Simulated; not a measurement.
# Charge state +2 of Al_i (8-fold void) in Al2O3 (R-3c)

Aim: the structure, spin and electronic states of Al_i (8-fold void) in Al2O3 (R-3c) with charge +2. The model is a cell of 80 host atoms with 1 Al put in.

Calculated with an electronic-structure code; plane-wave PAW DFT, PBEsol; relaxation and single points of a defect supercell at fixed charge in a uniform background.

## 1. The starting structure

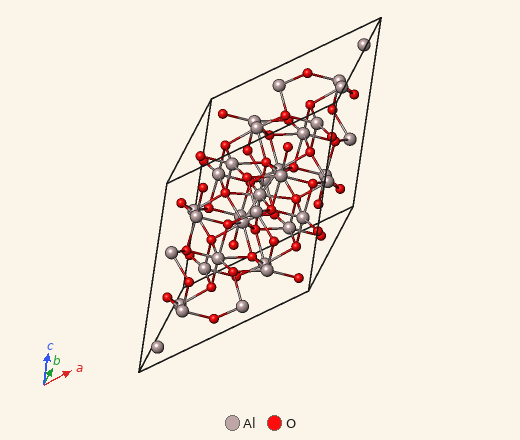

The cell as given, slightly off an axis (aluminium light grey, oxygen red). Bonds to atoms that aren't drawn are left out.

The cell holds 81 atoms: 33 Al and 48 O. Its edges and angles: a = 10.278 Å, b = 10.278 Å, c = 10.278 Å, α = 55.3°, β = 55.3°, γ = 55.3°. It derives from Al2O3 (space group R-3c). Nearest the centre at fractional (0.495, 0.496, 0.009): Al81 at 0.00 Å, Al63 at 1.93 Å, Al12 at 1.93 Å, O47 at 1.93 Å, O10 at 1.93 Å, O59 at 1.98 Å, O28 at 1.98 Å, O75 at 2.04 Å. The cell carries charge +2.

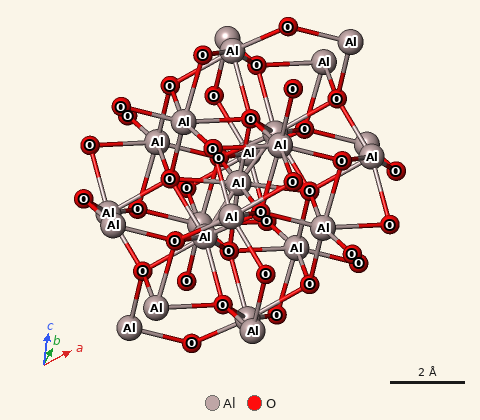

The atoms within 5 Å of the centre.

Structure file:

```xyz
81
Lattice="4.7733 2.7559 8.6752 -4.7733 2.7559 8.6752 0.0000 -5.5117 8.6752" Properties=species:S:1:pos:R:3 pbc="T T T"
Al    0.0000    0.0000    8.4317
Al    0.0000    0.0000   11.0876
Al    0.0000    0.0000    1.9253
Al    0.0000    0.0000    4.5811
O     0.9268   -1.3779    5.4220
O     1.6567    0.1137    7.5908
O    -1.6567   -0.1137    5.4220
O     0.7299    1.4916    5.4220
O    -0.7299   -1.4916    7.5908
O    -0.9268    1.3779    7.5908
Al    0.0000   -2.7559   12.7694
Al    0.0000   -2.7559   15.4252
Al    0.0000   -2.7559    6.2629
Al    0.0000   -2.7559    8.9188
O     0.9268   -4.1338    9.7597
O     1.6567   -2.6422   11.9285
O    -1.6567   -2.8696    9.7597
O     0.7299   -1.2642    9.7597
O    -0.7299   -4.2475   11.9285
O    -0.9268   -1.3779   11.9285
Al   -2.3867    1.3779   12.7694
Al   -2.3867    1.3779   15.4252
Al   -2.3867    1.3779    6.2629
Al   -2.3867    1.3779    8.9188
O    -1.4598    0.0000    9.7597
O    -0.7299    1.4916   11.9285
O    -4.0434    1.2642    9.7597
O    -1.6567    2.8696    9.7597
O    -3.1166   -0.1137   11.9285
O    -3.3135    2.7559   11.9285
Al   -2.3867   -1.3779   17.1070
Al   -2.3867   -1.3779   19.7628
Al   -2.3867   -1.3779   10.6005
Al   -2.3867   -1.3779   13.2564
O    -1.4598   -2.7559   14.0973
O    -0.7299   -1.2642   16.2661
O    -4.0434   -1.4916   14.0973
O    -1.6567    0.1137   14.0973
O    -3.1166   -2.8696   16.2661
O    -3.3135    0.0000   16.2661
Al    2.3867    1.3779   12.7694
Al    2.3867    1.3779   15.4252
Al    2.3867    1.3779    6.2629
Al    2.3867    1.3779    8.9188
O     3.3135    0.0000    9.7597
O     4.0434    1.4916   11.9285
O     0.7299    1.2642    9.7597
O     3.1166    2.8696    9.7597
O     1.6567   -0.1137   11.9285
O     1.4598    2.7559   11.9285
Al    2.3867   -1.3779   17.1070
Al    2.3867   -1.3779   19.7628
Al    2.3867   -1.3779   10.6005
Al    2.3867   -1.3779   13.2564
O     3.3135   -2.7559   14.0973
O     4.0434   -1.2642   16.2661
O     0.7299   -1.4916   14.0973
O     3.1166    0.1137   14.0973
O     1.6567   -2.8696   16.2661
O     1.4598    0.0000   16.2661
Al    0.0000    2.7559   17.1070
Al    0.0000    2.7559   19.7628
Al    0.0000    2.7559   10.6005
Al    0.0000    2.7559   13.2564
O     0.9268    1.3779   14.0973
O     1.6567    2.8696   16.2661
O    -1.6567    2.6422   14.0973
O     0.7299    4.2475   14.0973
O    -0.7299    1.2642   16.2661
O    -0.9268    4.1338   16.2661
Al    0.0000    0.0000   21.4446
Al    0.0000    0.0000   24.1004
Al    0.0000    0.0000   14.9382
Al    0.0000    0.0000   17.5940
O     0.9268   -1.3779   18.4349
O     1.6567    0.1137   20.6037
O    -1.6567   -0.1137   18.4349
O     0.7299    1.4916   18.4349
O    -0.7299   -1.4916   20.6037
O    -0.9268    1.3779   20.6037
Al   -0.0052    2.6795    8.6753
```

Screening for the image-charge correction: ε∞ = (3.29, 3.29, 3.26), ε0 = (9.66, 9.66, 11.75), from a response run on this crystal (DFPT, PBEsol) at that run's own cell.

The cell's shortest repeat is 9.5 Å.

Spin is on, and the cell's moment is fixed at 1 μB.

## 2. Relaxing the atoms, PBEsol

Each atom starts 0.05 Å or so off its site in a random direction. Forces are taken at one point at (¼, ¼, ¼). The cell holds 2 electrons fewer than the neutral one, with a uniform background that keeps it neutral on the whole. The electron count is odd, so at least one spin is unpaired; this run locks the moment at 1 μB.

File qp2_M1.relax/input.yaml:

```yaml
crystal:
  lattice:
    - [2.38665266, 1.37793456, 4.33762254]
    - [-2.38665266, 1.37793456, 4.33762254]
    - [0.0, -2.75586912, 4.33762254]
  atoms:
    - { symbol: Al, position: [0.6479532, 0.6479532, 0.6479532] }
    - { symbol: Al, position: [0.8520468, 0.8520468, 0.8520468] }
    - { symbol: Al, position: [0.1479532, 0.1479532, 0.1479532] }
    - { symbol: Al, position: [0.3520468, 0.3520468, 0.3520468] }
    - { symbol: O, position: [0.44416831, 0.05583169, 0.75] }
    - { symbol: O, position: [0.94416831, 0.25, 0.55583169] }
    - { symbol: O, position: [0.05583169, 0.75, 0.44416831] }
    - { symbol: O, position: [0.75, 0.44416831, 0.05583169] }
    - { symbol: O, position: [0.25, 0.55583169, 0.94416831] }
    - { symbol: O, position: [0.55583169, 0.94416831, 0.25] }
  supercell: [2, 2, 2]
  defects:
    - { interstitial: { symbol: Al, position: [0.494839, 0.495925, 0.009237] } }
total_charge: 2
basis:
  ecutwfc: 420
  xc_grid: 2
hamiltonian:
  xc: pbesol
  pseudopotentials: { kind: paw, paw: { folder: soft_1 }, xc_functional: pbe }
kpoints:
  mp_grid: { grid: [1, 1, 1], shift: [0.25, 0.25, 0.25] }
magnetization:
  spin_polarized: true
  initial_magnetization: 1
  spin_locking: { lock_magnetization: hard }
scf:
  occupations: { method: fixed }
  max_iter: 100
output:
  forces: true
  charged_corrections: { epsilon: [3.29, 3.29, 3.26], static_epsilon: [9.66, 9.66, 11.75] }
relax:
  f_tol: 0.02
  max_steps: 80
  random_displacement: { amplitude: 0.05, seed: 5295 }
checkpoint:
  write: "../qp2_M1.relax.run"
  compress: false
  write_wavefunctions: true
  write_every: 100000
```

Started as:

```
$ dft run input.yaml --threads 4 --pin off --max-ram 7536MiB --backend cpu --events-out ev --progress --plain --runs-dir out
```

Numbers of over 12 decimals in the logs are rounded to 6 here.

The log of the run:

```text
[... repeated set-up lines and file paths are left out, and long positions are rounded to six places ...]
Engine: dft, aarch64-unknown-linux-gnu
Pseudopotentials: kind: paw
Pseudopotential: Al, paw, valence charge 3, recommended cutoff 420 eV (normal), soft_1/Al.paw
Pseudopotential: O, paw, valence charge 6, recommended cutoff 420 eV (normal), soft_1/O.paw
Functional definition: PBEsol
  exchange = pbesol_x
  correlation = pbesol_c
Crystal: 81 atoms, lattice volume = 684.717 Å³
Basis set: ecut = 420 eV, 13355 PW (Γ), exchange–correlation on 144×144×144 points (8 copies of the dense FFT grid, shifted against one another)
Bands: 274, of which v1, the nominal top of the filled ones, is band 193 counted from 1 (192 counted from 0)
Symmetry: 1 space group operations
k-points: 1
Non-local potential: Al, projectors of the file, l = 0: 2, l = 1: 2, l = 2: 1
Non-local potential: O, projectors of the file, l = 0: 2, l = 1: 2, l = 2: 1
PAW form: soft (Blöchl's): semilocal exchange-correlation on the pseudo side does not see the compensation charge
PAW frozen core: Al, regenerated for the run's functional, and the local potential with it (the file was generated under x = pbe(κ = 0.804, μ = 0.219515), c = pbe(β = 0.066725))
PAW frozen core: O, regenerated for the run's functional, and the local potential with it (the file was generated under x = pbe(κ = 0.804, μ = 0.219515), c = pbe(β = 0.066725))
PAW one-centre angular grid: Al, 110 points (default); XC on 64 Gauss nodes
PAW one-centre angular grid: O, 110 points (default); XC on 64 Gauss nodes
Initial density: superposition of atomic densities (chi_scale 0.1, normalization cell, long waves kept (reshape's long-wave potential 0.22 eV rms))
Starting moments: Σ|m| = 1 μB on 81 of 81 sites
Initial wavefunctions: pseudopotential atomic-orbital guess
Functional: x = pbesol(κ = 0.804, μ = 0.123457), c = pbesol(β = 0.046)
SCF iter   1: F=—  HF=-44395.338321 eV  |F-HF|=—  |Δ(HF+E_count)|=         —  Δρ=6.40e-2 (↑6.39e-2 ↓6.40e-2)  dr2=1.05e2  dr2_m=1.38e-1  M=1.000 μB ∫|m|=1.007 μB  β_m=0.30  ethr=3.10e-3  ⟨swp⟩=5.0  Hψ=1690  notcnv=0  defer=158
preconditioner: auto → Resta (q_TF=auto, 2.479 Å⁻¹)  ε∞=3.3  [insulator: Δε(μ)=1.357 eV  Ē_g=18.364 eV  n_scr=174 (ndim 8)  ℏωp=27.8 eV  f_vac=0.000  ε∞_Penn≈3.3]
spin=Collinear: Resta preconditioning applied to the charge; magnetization (m = ρ↑ − ρ↓) channel mixes plain (no charge-response kernel on spin).
SCF iter   2: F=—  HF=-44371.970699 eV  |F-HF|=—  |Δ(HF+E_count)|=    2.34e1  Δρ=3.04e-2 (↑3.04e-2 ↓3.04e-2)  dr2=2.56e1  dr2_m=7.29e-2  M=1.000 μB ∫|m|=1.013 μB  β_m=0.43  ethr=3.10e-3  ⟨swp⟩=2.0  Hψ=942  notcnv=0  defer=158
SCF iter   3: F=—  HF=-44364.854785 eV  |F-HF|=—  |Δ(HF+E_count)|=    7.12e0  Δρ=1.29e-2 (↑1.28e-2 ↓1.29e-2)  dr2=2.32e0  dr2_m=1.09e-2  M=1.000 μB ∫|m|=1.053 μB  β_m=0.69  ethr=3.10e-3  ⟨swp⟩=2.5  Hψ=819  notcnv=0  defer=158
SCF iter   4: F=—  HF=-44364.373661 eV  |F-HF|=—  |Δ(HF+E_count)|=   4.81e-1  Δρ=1.27e-3 (↑1.27e-3 ↓1.09e-3)  dr2=2.59e-2  dr2_m=2.71e-4  M=1.000 μB ∫|m|=1.055 μB  β_m=0.74  ethr=6.03e-4  ⟨swp⟩=3.0  Hψ=678  notcnv=0  defer=159
SCF iter   5: F=—  HF=-44364.379310 eV  |F-HF|=—  |Δ(HF+E_count)|=   5.65e-3  Δρ=6.62e-4 (↑6.62e-4 ↓5.44e-4)  dr2=7.25e-3  dr2_m=1.65e-4  M=1.000 μB ∫|m|=1.049 μB  β_m=0.68  ethr=6.72e-6  ⟨swp⟩=3.0  Hψ=787  notcnv=0  defer=159
SCF iter   6: F=—  HF=-44364.379570 eV  |F-HF|=—  |Δ(HF+E_count)|=   2.60e-4  Δρ=2.14e-4 (↑2.14e-4 ↓1.87e-4)  dr2=8.65e-4  dr2_m=1.29e-5  M=1.000 μB ∫|m|=1.048 μB  β_m=0.76  ethr=1.88e-6  ⟨swp⟩=2.0  Hψ=935  notcnv=0  defer=159
SCF iter   7: F=—  HF=-44364.379933 eV  |F-HF|=—  |Δ(HF+E_count)|=   3.63e-4  Δρ=1.12e-4 (↑1.12e-4 ↓8.85e-5)  dr2=2.27e-4  dr2_m=4.29e-6  M=1.000 μB ∫|m|=1.048 μB  β_m=0.69  ethr=2.25e-7  ⟨swp⟩=2.0  Hψ=784  notcnv=0  defer=159
SCF iter   8: F=—  HF=-44364.379938 eV  |F-HF|=—  |Δ(HF+E_count)|=   4.59e-6  Δρ=2.84e-5 (↑2.84e-5 ↓2.49e-5)  dr2=1.75e-5  dr2_m=1.86e-7  M=1.000 μB ∫|m|=1.048 μB  β_m=0.73  ethr=5.90e-8  ⟨swp⟩=2.5  Hψ=773  notcnv=0  defer=159
SCF iter   9: F=-44364.379941 eV  HF=-44364.379941 eV  |F-HF|=1.02e-7  |Δ(HF+E_count)|=   3.10e-6  Δρ=8.05e-6 (↑8.05e-6 ↓7.86e-6)  dr2=1.61e-6  dr2_m=2.08e-9  M=1.000 μB ∫|m|=1.048 μB  ethr=2.60e-9  ⟨swp⟩=3.0  Hψ=1230  notcnv=0
SCF 1 converged in 9 iterations: F = -44364.379941 eV  dr2 = 1.61e-6
  greatest PAW one-centre occupation: 0.873 electrons in one spin orbital (limit 2), on the O atom at site 9 (counted from 0), in its partial waves of l = 0
relax step   1: F+E_penalty+E_count = -44364.37994056 eV  Δ(F+E_penalty+E_count) = +0.000e0 eV  max|allowed force component| = 1.499e1 eV/Å  Δτ_max = 0.0000 Å  (9 SCF iters, dr2 threshold 1.00e-5 eV, accepted)
[... the SCF cycles and remarks between the steps are left out from here to the last step ...]
relax step   2: F+E_penalty+E_count = -44369.31436582 eV  Δ(F+E_penalty+E_count) = -4.934e0 eV  max|allowed force component| = 7.299e0 eV/Å  Δτ_max = 0.1892 Å  (6 SCF iters, dr2 threshold 1.00e-4 eV, accepted)
relax step   3: F+E_penalty+E_count = -44371.98129609 eV  Δ(F+E_penalty+E_count) = -2.667e0 eV  max|allowed force component| = 1.259e0 eV/Å  Δτ_max = 0.2000 Å  (7 SCF iters, dr2 threshold 1.00e-4 eV, accepted)
relax step   4: F+E_penalty+E_count = -44372.28201680 eV  Δ(F+E_penalty+E_count) = -3.007e-1 eV  max|allowed force component| = 1.296e-1 eV/Å  Δτ_max = 0.1199 Å  (5 SCF iters, dr2 threshold 9.91e-5 eV, accepted)
relax step   5: F+E_penalty+E_count = -44372.28502758 eV  Δ(F+E_penalty+E_count) = -3.011e-3 eV  max|allowed force component| = 1.376e-2 eV/Å  Δτ_max = 0.0071 Å  (5 SCF iters, dr2 threshold 1.05e-6 eV, accepted)
iter 1 solved again at ethr=6.24e-11 eV; its pass at ethr=3.10e-3 eV (dr2=2.40e-7 eV) is discarded
SCF iter   1: F=—  HF=-44372.285028 eV  |F-HF|=—  |Δ(HF+E_count)|=         —  Δρ=3.61e-6 (↑3.61e-6 ↓3.34e-6)  dr2=2.42e-7  dr2_m=5.44e-10  M=1.000 μB ∫|m|=1.020 μB  β_m=0.30  ethr=6.24e-11  ⟨swp⟩=1.0  Hψ=1246  notcnv=0  defer=152
SCF iter   2: F=-44372.285028 eV  HF=-44372.285028 eV  |F-HF|=2.14e-8  |Δ(HF+E_count)|=   4.40e-8  Δρ=1.58e-6 (↑1.58e-6 ↓1.44e-6)  dr2=5.36e-8  dr2_m=3.01e-10  M=1.000 μB ∫|m|=1.020 μB  ethr=2.60e-11  ⟨swp⟩=2.0  Hψ=1464  notcnv=0
SCF 6 converged in 2 iterations: F = -44372.285028 eV  dr2 = 5.36e-8
relax step   6: F+E_penalty+E_count = -44372.28502768 eV  Δ(F+E_penalty+E_count) = -1.060e-7 eV  max|allowed force component| = 1.378e-2 eV/Å  Δτ_max = 0.0000 Å  (2 SCF iters, accepted)
NSCF: frozen V_eff on 1 k-points
the band table was solved once a step of the walk had ended and its energy, with any forces and stress, was formed, with the checks that follow a solve (2852 applications of the Hamiltonian). They found nothing against the state; [...]
SCF converged after 2 iterations
Magnetization: 1.0000 μB (193.0000 up, 192.0000 down)
Absolute magnetization: 1.0205 μB (∫|ρ↑−ρ↓|, with the PAW one-centre terms)
Spin contamination: 0.0001 ħ² per cell (⟨S²⟩ above its minimum at these occupations)
Per-site moments (μB) at R_I (Å): [(0.00486133, 0.746764), (0.003933, 0.755900), (0.00326954, 0.759731), [... 78 left out ...]
Free energy (F): -44372.285028 eV
Harris-Foulkes:  -44372.285028 eV  (|F-HF|=2.14e-8)
Internal energy: -44372.285028 eV  (E = F + TS)
E sigma→0 (E₀):  -44372.285028 eV
Fermi energy:    13.864782 (↑ 13.864782, ↓ 7.666074) eV
--- Per-component energies (eV) ---
  E_band       = 519.021860
  E_kinetic    = 9113.474864
  E_local      = -15648.571951  (includes V_loc(G=0)·N_el)
  E_nonlocal   = 2835.496425
  E_hartree    = 5939.529694
  E_xc         = -4709.057728
  E_vxc        = -5432.756255  (∫ρ·V_xc dr)
  E_paw        = -22634.374423  (= ΣΔE_a)
  E_vpaw       = -2227.713237  (= ΣTr[D̂ρ^β])
  E_aug_tail   = 0.037940  (compensation charges beyond the density's cutoff)
  E_ewald      = -19271.145257
  E_core_change = 2.325409  (= ΣΔE_core)
  E_smearing   = -0.000000  (= −TS)
  E_closure    = 0.000000  (closes the sum)
  E_deformation_potential = 37.844507  (in the stress; not in F)
  Σ components = -44372.285028   (vs F -44372.285028, Δ=0.00e0)
--- Forces (eV/Å), atoms counted from 1 ---
  atom   1  Al     0.00291640    -0.00601154    -0.00307904
  atom   2  Al    -0.00579675     0.00029928    -0.00671065
  [... 7 atoms left out ...]
  atom  10  O      0.00182990     0.01058918     0.00020753
  [... 1 atom left out ...]
  atom  12  Al     0.00045066    -0.00147217    -0.01156228
  [... 15 atoms left out ...]
  atom  28  O      0.01377513    -0.00050505     0.00349005
  [... 7 atoms left out ...]
  atom  36  O      0.01027910    -0.00378506    -0.00298587
  [... 10 atoms left out ...]
  atom  47  O     -0.00776434     0.01004461     0.00327741
  [... 11 atoms left out ...]
  atom  59  O     -0.01374634    -0.00623956    -0.00246193
  [... 3 atoms left out ...]
  atom  63  Al    -0.00116545    -0.00257742     0.01249720
  [... 11 atoms left out ...]
  atom  75  O     -0.00516824    -0.01167909     0.00259868
  [... 5 atoms left out ...]
  atom  81  Al    -0.00234609    -0.00148294    -0.00639465
  max |Σ_I F_I| component: 2.92e-5 eV/Å
--- Charged-cell corrections in eV (Makov–Payne, q = +2.000 e, ε = [9.660, 9.660, 11.750]) ---
  F (periodic)     = -44372.285028  (uncorrected; the corrections below are reported, never added to it)
  E_corr1          = +0.915199  (monopole, q²α_M/2ε̄L, of the cell on which ε is isotropic)
  F Makov-Payne    = -44371.369829  (F + E_corr1; no measured alignment; for a localised charge, not one spread in a band: unchecked)
  no potential alignment in this run, which stands beside a crystal: run the host's input off dft write-host-input, and read the two finished runs by dft place-levels (neither reads a slab, a wire or a sheet, whose cell leaves a vacuum)
--- Band table (eV) ---
  k-point 0 ↑: bands = ["-11.6410", "-11.0231", "-10.6551", "-10.5124", [... 266 left out ...] "20.7266", "20.7269", "20.7645", "20.8288"]
  k-point 0 ↓: bands = ["-11.6195", "-11.0065", "-10.6391", "-10.4929", [... 266 left out ...] "20.7652", "20.7654", "20.8003", "20.8654"]
--- Relaxed structure (6 steps of the walk, 6 accepted, 0 SCFs on fresh bases) ---
  F+E_penalty+E_count = -44372.28502768 eV   max|allowed force component| = 1.378e-2 eV/Å
  atoms:
    - { symbol: Al, position: [0.318430, 0.317915, 0.332055] }
    - { symbol: Al, position: [0.424557, 0.426903, 0.428051] }
    [... 7 atoms left out ...]
    - { symbol: O, position: [0.295675, 0.464299, 0.115277] }
    [... 1 atom left out ...]
    - { symbol: Al, position: [0.410815, 0.410767, 0.910373] }
    [... 15 atoms left out ...]
    - { symbol: O, position: [0.384240, 0.704288, 0.035111] }
    [... 7 atoms left out ...]
    - { symbol: O, position: [0.464362, 0.615648, 0.795244] }
    [... 10 atoms left out ...]
    - { symbol: O, position: [0.535586, 0.384154, 0.203904] }
    [... 11 atoms left out ...]
    - { symbol: O, position: [0.615779, 0.295567, 0.963914] }
    [... 3 atoms left out ...]
    - { symbol: Al, position: [0.589162, 0.589105, 0.088690] }
    [... 11 atoms left out ...]
    - { symbol: O, position: [0.704374, 0.535503, 0.883773] }
    [... 5 atoms left out ...]
    - { symbol: Al, position: [0.500030, 0.499902, -0.000459] }
```

It took 98 s on 4 threads of Arm Neoverse V1, shared host; peak memory 2.2 GiB.

The steps of the relaxation:

```
step  energy less that of the first step (eV)  largest force component (eV/Å)
   1                                   0.0000                         14.9915
   2                                  -4.9344                          7.2985
   3                                  -7.6014                          1.2593
   4                                  -7.9021                          0.1296
   5                                  -7.9051                          0.0138
   6                                  -7.9051                          0.0138
```

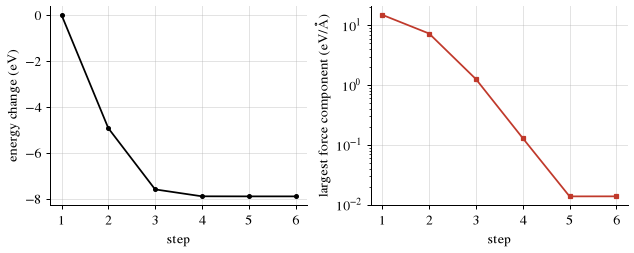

Energy and largest force along the relaxation.

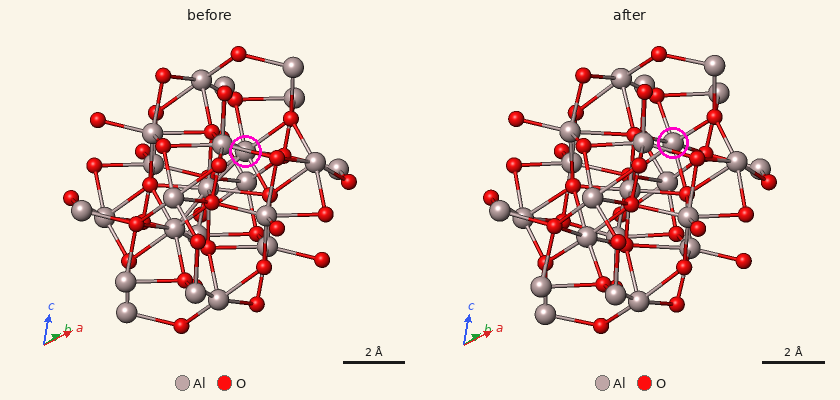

Before and after: the atoms that start within 5 Å of the centre. Al63, which moves most, is ringed if it is among them.

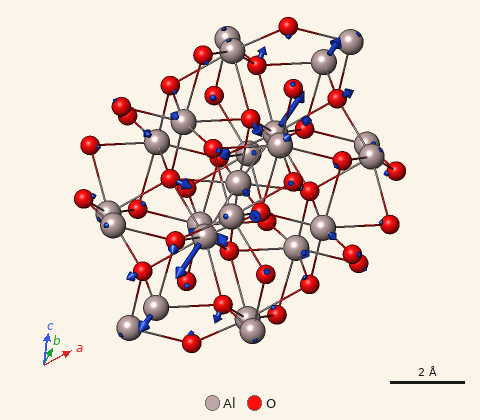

Displacements in the relaxation from the typed sites near the centre, exaggerated, the mean shift taken out; the longest in the cell stands for 0.40 Å.

The atoms that moved most (Å, from the sites as typed, ahead of the random displacement, the mean shift of all atoms taken out):

```csv
atom,dx,dy,dz,length
Al63,0.000,-0.001,0.395,0.395
Al12,0.000,-0.001,-0.395,0.395
Al64,0.000,-0.001,0.200,0.200
Al11,0.000,-0.001,-0.200,0.200
O36,0.007,-0.146,0.007,0.146
O75,-0.121,-0.079,-0.007,0.145
O28,0.129,-0.066,-0.007,0.145
O10,0.121,0.078,0.007,0.144
```

The largest force component ends at 0.0138 eV/Å, within the tolerance of 0.02 eV/Å. The energy fell by 7.91 eV, counted from the randomly displaced start.

Neighbours of Al81 at the end:

```csv
atom,distance (Å)
O36,1.870
O47,1.870
O75,1.870
O59,1.870
O10,1.870
O28,1.870
Al63,2.320
Al12,2.321
```

(Part 1 of 2 ends here.)

[Logs are printed without paths, hosts, clocks, repeated set-up lines and the standing remarks that a program may print on its own settings, such as how far it seeks lower states.]

[Hosts, paths, dates, database ids (printed as entryN), source tags and the programs' standing remarks are cut or masked in the printed files.]

[A defect's name tells the site on which it was built; relaxed atoms can leave that site.]

[For some hosts the program warned that the k-mesh of the response run may be too coarse for force constants and the static dielectric constant; such warnings are not shown here.]
